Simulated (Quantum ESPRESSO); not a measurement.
# How volume changes the magnetism of CaCo₂As₂

CaCo₂As₂ (space group I4/mmm, No. 139), a = 4.009 Å and c = 10.094 Å. Two magnetic states were followed over a range of volumes, calculated in Quantum ESPRESSO with the PBE functional (a plane-wave cutoff of 544 eV and 10 × 10 × 10 k-points); the cell was scaled and nothing relaxed.

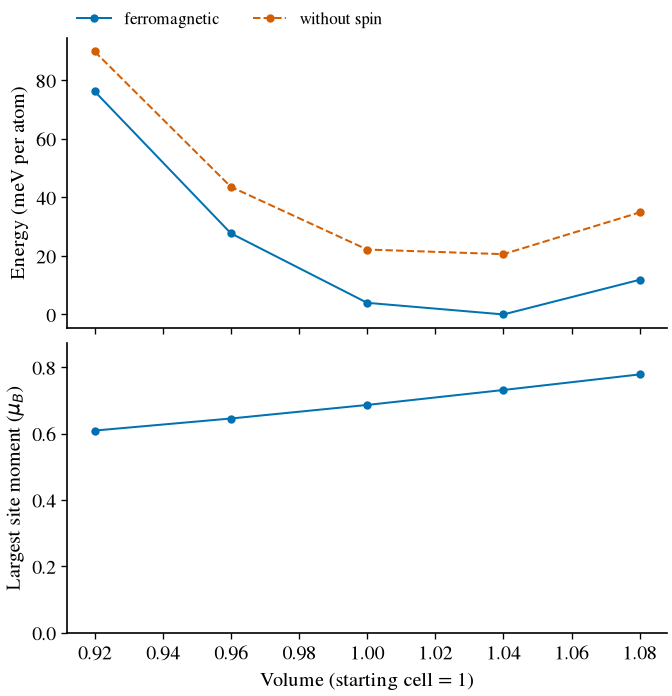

Of the states tried, the ferromagnetic one is lowest at every volume. In the ferromagnetic state the largest moment grows from 0.61 to 0.78 μB as the cell expands from 0.92 to 1.08. This is the order of the calculation; it isn't set against experiment here. The cell is a computed one from the Materials Project, not a measured one.

Wall times in the study that this comes from, which may hold more runs than are used here (Quantum ESPRESSO's pw.x, SCF, CaCo2As2, 5 atoms, k-mesh 10×10×10, cutoff 544.2 eV), all on 4 MPI ranks of Intel Xeon at 2.70GHz, shared host:

| level | runs | wall time |
| --- | --- | --- |
| PBE, spin-polarised | 10 | 3.7 to 13 min each |
| PBE | 5 | 97 s to 2.8 min each |

[This study's Quantum ESPRESSO runs used version 7.5.]
